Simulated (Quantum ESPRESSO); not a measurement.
# Bands of BaS along high-symmetry lines

BaS (space group Fm3̄m, No. 225), a = 6.388 Å. The bands below were calculated in Quantum ESPRESSO with the PBE functional and spin–orbit coupling (a plane-wave cutoff of 544 eV). Dots are the computed points. Zero is the top of the valence band.

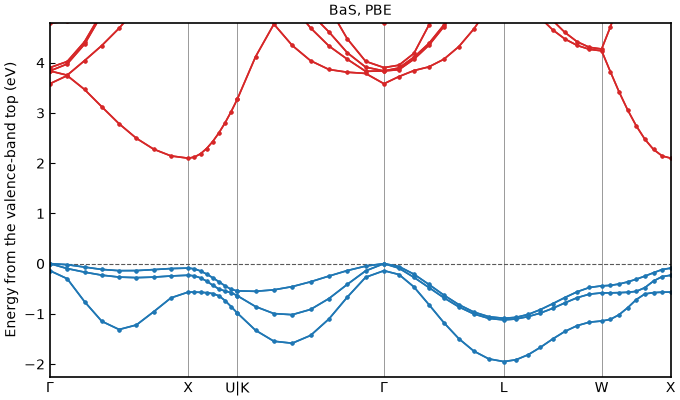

On the lines shown, the highest filled state is at Γ, the lowest empty one at X. The gap between them is 2.10 eV and indirect; the smallest vertical gap is 2.19 eV, at X. The top valence bands (3 of them) reach down to −2.0 eV. PBE as a rule gives too small a gap, so the measured one is probably larger.

Wall times in the study that this comes from, which may hold more runs than are used here (Quantum ESPRESSO's pw.x, PBE, spin-orbit, BaS, 2 atoms, cutoff 40 Ry), all on 4 MPI ranks of Arm Neoverse V1, shared host:

| run | k-mesh | wall time |
| --- | --- | --- |
| SCF | 6×6×6 | 10 s |
| bands at fixed density | – | 11 s |

Each time is that of one step. Some steps read the files of earlier runs, which need not all be listed here.

[This study's Quantum ESPRESSO runs used version 7.5.]
